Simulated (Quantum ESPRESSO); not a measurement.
# Monolayer T-CdI2, strain +3 %: surface electronic structure, part 2 of 2

How far below the vacuum do the levels of monolayer T-CdI2, strain +3 % lie, and where along the normal do they sit? Spin–orbit coupling is left out of the bands unless a step names it.

Quantum ESPRESSO 7.5; DFT, PBEsol, plane waves, ultrasoft GBRV pseudopotentials, scalar-relativistic.

So far, gap on the k-mesh (eV): step 2 (self-consistent run) 2.58.

## (4) Bands by layer

The bands are solved at chosen points on the fixed potential, and their plane-wave coefficients give each state's share by layer.

bands.in reads:

```
&control
  calculation = 'bands'
  prefix = 'pes'
  outdir = './tmp'
  pseudo_dir = './pp'
  verbosity = 'high'
/
&system
  ibrav = 0
  nat = 3
  ntyp = 2
  ecutwfc = 40.0
  ecutrho = 200.0
  occupations = 'smearing'
  nbnd = 21
  smearing = 'fd'
  degauss = 0.00147
/
&electrons
  conv_thr = 1.8e-08
  mixing_beta = 0.3
  electron_maxstep = 120
  mixing_mode = 'local-TF'
  diago_full_acc = .true.
/
ATOMIC_SPECIES
I 126.9045 i_pbesol_v1.uspp.F.UPF
Cd 112.4140 cd_pbesol_v1.uspp.F.UPF
CELL_PARAMETERS angstrom
 4.371320190 0.000000000 0.000000000
 -2.185660090 3.785672570 0.000000000
 0.000000000 0.000000000 18.418527020
ATOMIC_POSITIONS crystal
I 0.333333330 0.666666670 0.588472060
Cd 0.000000000 0.000000000 0.500000000
I 0.666666670 0.333333330 0.411527940
K_POINTS crystal
48
 0.33333333 0.33333333 0.00000000 1
 0.31666667 0.31666667 0.00000000 1
 0.30000000 0.30000000 0.00000000 1
 0.28333333 0.28333333 0.00000000 1
 0.26666667 0.26666667 0.00000000 1
 0.25000000 0.25000000 0.00000000 1
 ! [... 40 more points ...]
 0.36666667 0.26666667 0.00000000 1
 0.35000000 0.30000000 0.00000000 1
```

Run with:

```console
OMP_NUM_THREADS=1 mpirun -n 8 pw.x -nk 8 -in bands.in > bands.out
```

Log:

```text
[banner, memory and clock lines left out]
Program PWSCF v.7.5 starts

          URL

     Atomic positions and unit cell read from directory:
     ./tmp/pes.save/

     Message from routine setup:
     using ibrav=0 with symmetry is DISCOURAGED, use correct ibrav instead

     G-vector sticks info

     bravais-lattice index     =            0
     lattice parameter (alat)  =       8.2606  a.u.
     unit-cell volume          =    2056.8715 (a.u.)^3
     number of atoms/cell      =            3
     number of atomic types    =            2
     number of electrons       =        26.00
     number of Kohn-Sham states=           21
     kinetic-energy cutoff     =      40.0000  Ry
     charge density cutoff     =     200.0000  Ry
     Exchange-correlation= SLA  PW   PSX  PSC
                           (   1   4  10   8   0   0   0)

     celldm(1)=   8.260598  celldm(2)=   0.000000  celldm(3)=   0.000000
     celldm(4)=   0.000000  celldm(5)=   0.000000  celldm(6)=   0.000000

     crystal axes: (cart. coord. in units of alat)
               a(1) = (   1.000000   0.000000   0.000000 )
               a(2) = (  -0.500000   0.866025   0.000000 )
               a(3) = (   0.000000   0.000000   4.213493 )

     reciprocal axes: (cart. coord. in units 2 pi/alat)
               b(1) = (  1.000000  0.577351 -0.000000 )
               b(2) = (  0.000000  1.154701  0.000000 )
               b(3) = (  0.000000 -0.000000  0.237333 )

     PseudoPot. # 1 for I  read from file:
     ./pp/i_pbesol_v1.uspp.F.UPF
     Pseudo is Ultrasoft + core correction, Zval =  7.0
     Generated by new atomic code, or converted to UPF format
     Using radial grid of  893 points,  6 beta functions with:
                l(1) =   0
                l(2) =   0
                l(3) =   1
                l(4) =   1
                l(5) =   2
                l(6) =   2
     Q(r) pseudized with  8 coefficients,  rinner =    1.500   1.500   1.500
                                                       1.500   1.500

     PseudoPot. # 2 for Cd read from file:
     ./pp/cd_pbesol_v1.uspp.F.UPF
     Pseudo is Ultrasoft + core correction, Zval = 12.0
     Generated by new atomic code, or converted to UPF format
     Using radial grid of  889 points,  6 beta functions with:
                l(1) =   0
                l(2) =   0
                l(3) =   1
                l(4) =   1
                l(5) =   2
                l(6) =   2
     Q(r) pseudized with  6 coefficients,  rinner =    1.000   1.000   1.000
                                                       1.000   1.000

     atomic species   valence    mass     pseudopotential
     I                 7.00   126.90450     I ( 1.00)
     Cd               12.00   112.41400     Cd( 1.00)

     12 Sym. Ops., with inversion, found

                                    s                        frac. trans.

      isym =  1     identity

 cryst.   s( 1) = (     1          0          0      )
                  (     0          1          0      )
                  (     0          0          1      )

 cart.    s( 1) = (  1.0000000 -0.0000000  0.0000000 )
                  (  0.0000000  1.0000000  0.0000000 )
                  (  0.0000000  0.0000000  1.0000000 )

      isym =  2     180 deg rotation - cart. axis [1,0,0]

 cryst.   s( 2) = (     1          0          0      )
                  (    -1         -1          0      )
                  (     0          0         -1      )

 cart.    s( 2) = (  1.0000000 -0.0000000  0.0000000 )
                  (  0.0000000 -1.0000000  0.0000000 )
                  (  0.0000000  0.0000000 -1.0000000 )

      isym =  3     120 deg rotation - cryst. axis [0,0,1]

 cryst.   s( 3) = (     0          1          0      )
                  (    -1         -1          0      )
                  (     0          0          1      )

 cart.    s( 3) = ( -0.5000000 -0.8660258  0.0000000 )
[...]
isym =  4     120 deg rotation - cryst. axis [0,0,-1]

 cryst.   s( 4) = (    -1         -1          0      )
[...]
cart.    s( 4) = ( -0.5000000  0.8660258  0.0000000 )
[...]
isym =  5     180 deg rotation - cryst. axis [0,1,0]

 cryst.   s( 5) = (    -1         -1          0      )
[...]
cart.    s( 5) = ( -0.5000000 -0.8660258  0.0000000 )
[...]
isym =  6     180 deg rotation - cryst. axis [1,1,0]

 cryst.   s( 6) = (     0          1          0      )
[...]
cart.    s( 6) = ( -0.5000000  0.8660258  0.0000000 )
[...]
isym =  7     inversion

 cryst.   s( 7) = (    -1          0          0      )
[...]
cart.    s( 7) = ( -1.0000000  0.0000000  0.0000000 )
[...]
isym =  8     inv. 180 deg rotation - cart. axis [1,0,0]

 cryst.   s( 8) = (    -1          0          0      )
[...]
cart.    s( 8) = ( -1.0000000  0.0000000  0.0000000 )
[...]
isym =  9     inv. 120 deg rotation - cryst. axis [0,0,1]

 cryst.   s( 9) = (     0         -1          0      )
[...]
cart.    s( 9) = (  0.5000000  0.8660258  0.0000000 )
[...]
isym = 10     inv. 120 deg rotation - cryst. axis [0,0,-1]

 cryst.   s(10) = (     1          1          0      )
[...]
site n.     atom                  positions (cryst. coord.)
         1        I      tau(   1) = (  0.3333333  0.6666667  0.5884721  )
         2        Cd     tau(   2) = (  0.0000000  0.0000000  0.5000000  )
         3        I      tau(   3) = (  0.6666667  0.3333333  0.4115279  )

     number of k points=    48  Fermi-Dirac smearing, width (Ry)=  0.0015
                       cart. coord. in units 2pi/alat
        k(    1) = (   0.3333333   0.5773505   0.0000000), wk =   0.0416667
        k(    2) = (   0.3166667   0.5484830   0.0000000), wk =   0.0416667
        k(    3) = (   0.3000000   0.5196155   0.0000000), wk =   0.0416667
        k(    4) = (   0.2833333   0.4907480   0.0000000), wk =   0.0416667
        k(    5) = (   0.2666667   0.4618804   0.0000000), wk =   0.0416667
        k(    6) = (   0.2500000   0.4330129   0.0000000), wk =   0.0416667
        k(    7) = (   0.2333333   0.4041454   0.0000000), wk =   0.0416667
        k(    8) = (   0.2166667   0.3752779   0.0000000), wk =   0.0416667
        k(    9) = (   0.2000000   0.3464103   0.0000000), wk =   0.0416667
        k(   10) = (   0.1833333   0.3175428   0.0000000), wk =   0.0416667
[...]
cryst. coord.
[...]
k(   44) = (   0.4166667   0.1666667   0.0000000), wk =   0.0416667
        k(   45) = (   0.4000000   0.2000000   0.0000000), wk =   0.0416667
        k(   46) = (   0.3833333   0.2333333   0.0000000), wk =   0.0416667
        k(   47) = (   0.3666667   0.2666667   0.0000000), wk =   0.0416667
        k(   48) = (   0.3500000   0.3000000   0.0000000), wk =   0.0416667

     Dense  grid:    98311 G-vectors     FFT dimensions: (  40,  40, 160)

     Smooth grid:    70329 G-vectors     FFT dimensions: (  36,  36, 144)

     Dynamical RAM for                 wfc:       2.82 MB

     Dynamical RAM for     wfc (w. buffer):       2.82 MB

     Dynamical RAM for           str. fact:       3.00 MB

     Dynamical RAM for           local pot:       0.00 MB

     Dynamical RAM for          nlocal pot:       7.24 MB

     Dynamical RAM for                qrad:       2.27 MB

     Dynamical RAM for          rho,v,vnew:      10.36 MB

     Dynamical RAM for           G-vectors:       6.16 MB

     Dynamical RAM for          h,s,v(r/c):       0.08 MB

     Dynamical RAM for          <psi|beta>:       0.02 MB

     Dynamical RAM for                 psi:       5.63 MB

     Dynamical RAM for                hpsi:       5.63 MB

     Dynamical RAM for                spsi:       5.63 MB

     Dynamical RAM for      wfcinit/wfcrot:       5.64 MB

     Dynamical RAM for           addusdens:      36.56 MB

     Check: negative core charge=   -0.000002

     The potential is recalculated from file :
     ./tmp/pes.save/charge-density

     negative rho (up, down):  2.125E-02 0.000E+00
     Starting wfcs are   17 randomized atomic wfcs +    4 random wfcs

     Band Structure Calculation
     Davidson diagonalization with overlap

     Computing kpt #:     1  of     6 on this pool

     Computing kpt #:     2  of     6 on this pool

     Computing kpt #:     3  of     6 on this pool

     Computing kpt #:     4  of     6 on this pool

     Computing kpt #:     5  of     6 on this pool

     Computing kpt #:     6  of     6 on this pool

     ethr =  6.92E-11,  avg # of iterations = 58.2

     End of band structure calculation

          k = 0.3333 0.5774 0.0000 (  8784 PWs)   bands (ev):

   -14.1070 -14.1070 -10.0766 -10.0766 -10.0166 -10.0005 -10.0005  -6.5314
    -5.1058  -5.1058  -4.6745  -3.2495  -3.2495   0.4152   3.5933   3.5933
     4.7079   4.8033   5.3626   5.3626   5.4085

          k = 0.3167 0.5485 0.0000 (  8776 PWs)   bands (ev):

   -14.1135 -14.1033 -10.0848 -10.0740 -10.0199 -10.0057  -9.9885  -6.5303
    -5.1231  -5.0969  -4.6409  -3.2939  -3.2052   0.4100   3.5257   3.6474
     4.6565   4.7722   5.3318   5.3567   5.4362

          k = 0.3000 0.5196 0.0000 (  8768 PWs)   bands (ev):

   -14.1252 -14.1001 -10.0982 -10.0747 -10.0263 -10.0039  -9.9764  -6.5245
    -5.1625  -5.0644  -4.5584  -3.3398  -3.1604   0.3989   3.4371   3.6997
     4.5448   4.7115   5.2409   5.2822   5.5006

          k = 0.2833 0.4907 0.0000 (  8784 PWs)   bands (ev):

   -14.1427 -14.0975 -10.1144 -10.0768 -10.0319 -10.0015  -9.9671  -6.5107
    -5.1973  -5.0136  -4.4512  -3.3837  -3.1187   0.3872   3.3425   3.7369
     4.4154   4.6475   5.0904   5.1633   5.5542

          k = 0.2667 0.4619 0.0000 (  8784 PWs)   bands (ev):

   -14.1662 -14.0957 -10.1310 -10.0792 -10.0367 -10.0000  -9.9623  -6.4863
    -5.2130  -4.9497  -4.3321  -3.4217  -3.0833   0.3782   3.2526   3.7440
     4.2866   4.5886   4.9067   5.0372   5.5373

          k = 0.2500 0.4330 0.0000 (  8790 PWs)   bands (ev):

[...]
4.1646   4.5359   4.7158   4.9241   5.4260

          k = 0.2333 0.4041 0.0000 (  8794 PWs)   bands (ev):

[...]
4.0482   4.4811   4.5388   4.8336   5.2641

          k = 0.2167 0.3753 0.0000 (  8788 PWs)   bands (ev):

[...]
3.9303   4.3957   4.3994   4.7861   5.0898

          k = 0.2000 0.3464 0.0000 (  8802 PWs)   bands (ev):

[...]
3.8043   4.2768   4.3012   4.7947   4.9205

          k = 0.1833 0.3175 0.0000 (  8788 PWs)   bands (ev):

[...]
3.6753   4.1288   4.2537   4.7663   4.8382

[...]
k = 0.4167 0.4330 0.0000 (  8788 PWs)   bands (ev):

[...]
4.0275   4.0276   5.4576   5.4825   5.8822

          k = 0.4000 0.4619 0.0000 (  8766 PWs)   bands (ev):

[...]
4.1386   4.2010   5.4485   5.4996   5.7896

          k = 0.3833 0.4907 0.0000 (  8802 PWs)   bands (ev):

[...]
-5.2684  -4.9638  -4.4527  -3.3306  -3.1486   0.3238   3.4866   3.5300
     4.2938   4.3996   5.4146   5.4881   5.6622

          k = 0.3667 0.5196 0.0000 (  8782 PWs)   bands (ev):

   -14.1156 -14.1072 -10.0994 -10.0776 -10.0194 -10.0117  -9.9691  -6.5332
    -5.1954  -5.0398  -4.5563  -3.3180  -3.1753   0.3792   3.5250   3.5914
     4.4809   4.6003   5.3693   5.4516   5.5259

          k = 0.3500 0.5485 0.0000 (  8784 PWs)   bands (ev):

   -14.1112 -14.1052 -10.0849 -10.0746 -10.0179 -10.0088  -9.9865  -6.5314
    -5.1338  -5.0875  -4.6403  -3.2889  -3.2093   0.4075   3.5490   3.6214
     4.6440   4.7527   5.3464   5.4030   5.4301

     XML data file, pseudopotentials, collected wavefunctions

                                        0.00s GPU  (     360 calls)
```

Run time: 18 s. Hardware: 8 MPI ranks of AMD EPYC 7B13 (Zen 3), shared host.

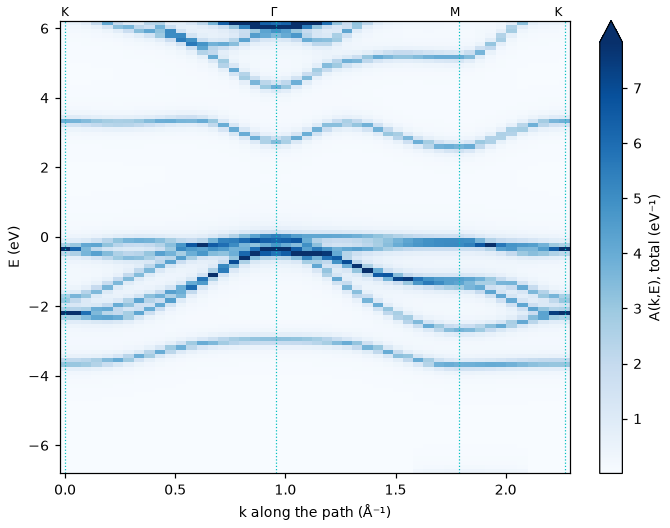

A(k,E), total over k along the path and E. Zero: valence-band maximum.

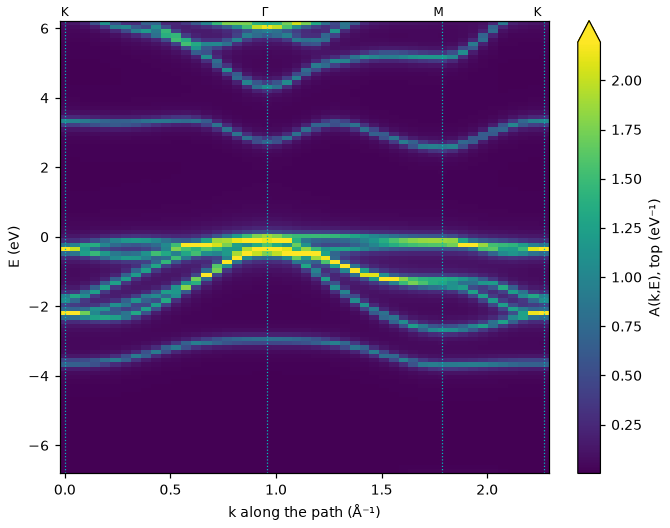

A(k,E), top over k along the path and E. Zero: valence-band maximum.

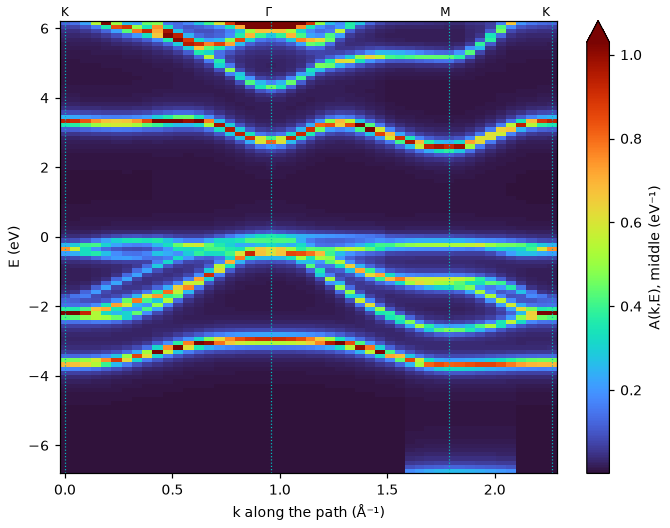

A(k,E), middle over k along the path and E. Zero: valence-band maximum.

Peaks of A(k,E) at the labelled points: for each region the eleven nearest the zero at most, each over 6 % of that point's highest, and the highest may be left out; weight and spread sum the levels within three half widths or 0.3 eV, so near peaks share levels. Peaks of the spectral function, the first 40 of 60 rows:

| point | weight on | E (eV) | A (1/eV) | weight near the peak | rms spread of levels (eV) |
| --- | --- | --- | --- | --- | --- |
| K | total | -3.63 | 4.014 | 1 | 0 |
| K | total | -2.21 | 8.102 | 2 | 0 |
| K | total | -1.77 | 4.255 | 1 | 0 |
| K | total | -0.35 | 7.99 | 2 | 0 |
| K | total | 3.31 | 3.979 | 1 | 0 |
| K | top | -3.63 | 0.872 | 0.216 | 0 |
| K | top | -2.21 | 2.319 | 0.57 | 0 |
| K | top | -1.77 | 1.53 | 0.365 | 0 |
| K | top | -0.35 | 2.607 | 0.653 | 0 |
| K | top | 3.31 | 1.056 | 0.265 | 0 |
| K | middle | -3.63 | 0.895 | 0.224 | 0 |
| K | middle | -2.21 | 1.32 | 0.33 | 0 |
| K | middle | -1.79 | 0.137 | 0.022 | 0 |
| K | middle | -0.35 | 0.756 | 0.189 | 0 |
| K | middle | 3.31 | 0.97 | 0.244 | 0 |
| Γ | total | -2.97 | 3.965 | 1 | 0 |
| Γ | total | -0.49 | 5.811 | 3 | 0.079 |
| Γ | total | -0.33 | 9.262 | 5 | 0.177 |
| Γ | total | -0.05 | 8.673 | 4 | 0.141 |
| Γ | total | 2.75 | 4.014 | 1 | 0 |
| Γ | total | 4.33 | 4.034 | 1 | 0 |
| Γ | total | 5.85 | 5.382 | 4 | 0.098 |
| Γ | total | 6.07 | 12.2 | 4 | 0.098 |
| Γ | top | -2.97 | 0.963 | 0.242 | 0 |
| Γ | top | -0.33 | 3.096 | 1.656 | 0.174 |
| Γ | top | -0.05 | 3.001 | 1.371 | 0.141 |
| Γ | top | 2.75 | 0.816 | 0.203 | 0 |
| Γ | top | 4.33 | 1.079 | 0.268 | 0 |
| Γ | top | 5.87 | 0.966 | 0.816 | 0.093 |
| Γ | top | 6.07 | 2.598 | 0.816 | 0.093 |
| Γ | middle | -2.97 | 1.117 | 0.283 | 0 |
| Γ | middle | -0.49 | 0.628 | 0.252 | 0.084 |
| Γ | middle | -0.33 | 0.618 | 0.383 | 0.188 |
| Γ | middle | -0.05 | 0.574 | 0.253 | 0.141 |
| Γ | middle | 2.75 | 0.938 | 0.235 | 0 |
| Γ | middle | 4.33 | 0.464 | 0.114 | 0 |
| Γ | middle | 6.07 | 2.909 | 0.751 | 0.034 |
| M | total | -3.69 | 4.001 | 1 | 0 |
| M | total | -2.67 | 4.042 | 1 | 0 |
| M | total | -1.39 | 4.88 | 2 | 0.079 |

States with weight above 0.08 nearest the zero at K of the zone, within the window kept, -7.0 to 6.3 eV (levels that the program groups as degenerate share a row):

| E (eV) | weight, total | weight, top | weight, middle |
| --- | --- | --- | --- |
| -3.63 | 1.00 | 0.22 | 0.22 |
| -2.20 | 2.00 | 0.57 | 0.33 |
| -1.77 | 1.00 | 0.36 | 0.02 |
| -0.35 | 2.00 | 0.65 | 0.19 |
| 3.32 | 1.00 | 0.27 | 0.24 |

States with weight above 0.08 nearest the zero at Γ of the zone, within the window kept, -7.0 to 6.3 eV (levels that the program groups as degenerate share a row):

| E (eV) | weight, total | weight, top | weight, middle |
| --- | --- | --- | --- |
| -2.97 | 1.00 | 0.24 | 0.28 |
| -0.50 | 1.00 | 0.28 | 0.13 |
| -0.33 | 2.00 | 0.68 | 0.12 |
| -0.05 | 2.00 | 0.70 | 0.13 |
| 2.75 | 1.00 | 0.20 | 0.23 |
| 4.33 | 1.00 | 0.27 | 0.11 |
| 5.85 | 1.00 | 0.17 | 0.02 |
| 6.07 | 2.00 | 0.32 | 0.70 |
| 6.09 | 1.00 | 0.33 | 0.03 |

States with weight above 0.08 nearest the zero at M of the zone, within the window kept, -7.0 to 6.3 eV (levels that the program groups as degenerate share a row):

| E (eV) | weight, total | weight, top | weight, middle |
| --- | --- | --- | --- |
| -6.98 | 1.00 | 0.06 | 0.62 |
| -3.69 | 1.00 | 0.23 | 0.21 |
| -2.67 | 1.00 | 0.31 | 0.12 |
| -1.39 | 1.00 | 0.30 | 0.11 |
| -1.24 | 1.00 | 0.31 | 0.14 |
| -0.24 | 1.00 | 0.29 | 0.12 |
| -0.10 | 1.00 | 0.39 | 0.03 |
| 2.58 | 1.00 | 0.24 | 0.25 |
| 5.17 | 1.00 | 0.29 | 0.11 |

## (5) Summary of results

| Quantity | Value |
| --- | --- |
| ionisation potential | 6.52 eV |
| electron affinity (Kohn–Sham) | 3.95 eV |

In words: The valence top of monolayer T-CdI2, strain +3 % lies 6.52 eV below the vacuum and the lowest empty level 3.95 eV. The gap on the path is indirect, from a point between Γ and M to M. The strain counts from the parent's lattice, not from this functional's own. Spin–orbit coupling is left out, which matters for the heavy atoms here. The affinity uses the Kohn–Sham gap, which is too small, so the true affinity is lower and the true ionisation potential usually higher.

[Logs are printed without paths, hosts, clocks, repeated set-up lines and the standing remarks that a program may print on its own settings, such as how far it seeks lower states.]

[Hosts, paths, dates, database ids (printed as entryN), source tags and the programs' standing remarks are cut or masked in the printed files.]

[Maps of the electrostatic potential energy from the unnamed code leave out the sawtooth potential of an applied field or a dipole correction, so their vacuum need not be flat; work functions include it.]
